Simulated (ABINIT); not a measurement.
# Mg: how the functional changes the phonons

Magnesium (Mg), hexagonal, space group P6₃/mmc (No. 194). Each set was computed in ABINIT at the lattice constants that its functional gives at zero pressure. Both runs share their settings: phonons by linear response on a 3 × 3 × 2 mesh of wavevectors (a plane-wave cutoff of 1034 eV and 12 × 12 × 6 k-points).

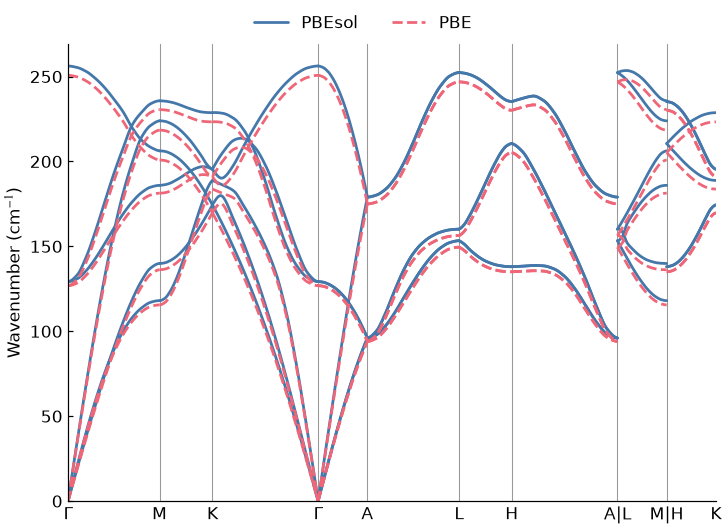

```
functional            lattice constants  highest frequency on the path
    PBEsol  a = 3.187 Å and c = 5.130 Å                       256 cm⁻¹
       PBE  a = 3.208 Å and c = 5.162 Å                       251 cm⁻¹
```

PBEsol has the smaller cell and the higher top frequency, PBE the larger cell and the lower: 1.9 % more volume goes with a top frequency 2.1 % lower. At H the lowest branch lies at 138 cm⁻¹ (PBEsol) and 135 cm⁻¹ (PBE).

Measured cost of this study's runs, whether or not they are used above (ABINIT, Mg, 2 atoms, k-mesh 12×12×6, cutoff 38 Ha), on shared hosts:

| run | level | q-mesh | hardware | wall time |
| --- | --- | --- | --- | --- |
| single point | PBEsol | – | 16 MPI ranks of Arm Neoverse V1 | 10 s |
| phonons by linear response | PBEsol | 3×3×2 | 16 MPI ranks of Arm Neoverse V1 | 11 min |
| phonon dispersion | PBEsol | 3×3×2 | 1 thread of Arm Neoverse V1 | 0.53 s |
| single point | PBE | – | 16 MPI ranks of Arm Neoverse V2 | 9.1 s |
| phonons by linear response | PBE | 3×3×2 | 16 MPI ranks of Arm Neoverse V2 | 10 min |
| phonon dispersion | PBE | 3×3×2 | 1 thread of Arm Neoverse V2 | 0.53 s |

Each time is that of one step. Some steps read the files of earlier runs, which need not all be listed here.
